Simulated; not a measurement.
# Monte Carlo simulation of the spins in KNiF₃

KNiF₃, cubic, space group Pm3̄m (No. 221), with a = 4.000 Å. Classical Heisenberg spins (768 of them), simulated by Monte Carlo with exchange couplings computed with PBEsol with a Hubbard term (U − J = 6.0 eV on Ni, a chosen value on which the result depends).

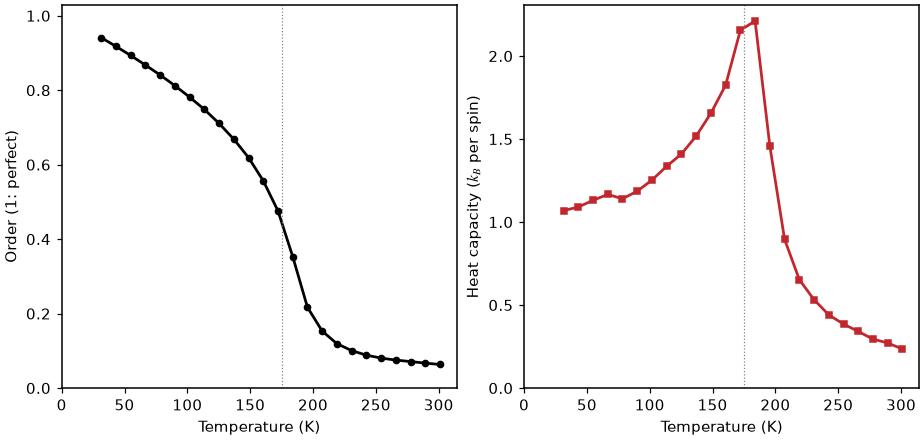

The heat capacity peaks near 175 K, where the antiferromagnetic order breaks down; the grid of temperatures makes this uncertain by some 12 K. Mean-field theory with the same couplings puts the transition at 259 K, about 50 % higher, because it leaves out the fluctuations of neighbouring spins. The measured transition lies at 246 K. Above the peak a little order remains because the simulated piece of crystal is finite, and the scatter of the points is statistical. Towards low temperature the heat capacity tends to one k_B per spin, not to zero: the spins are classical vectors.

The run (SCF, exchange couplings and bands, from a saved state, PBEsol+U, spin-polarised, KNiF3, 10 atoms, k-mesh 4×8×8, cutoff 420 eV) took 89 s on 8 threads of Arm Neoverse V2, shared host. The earlier runs whose files it reads are not counted.
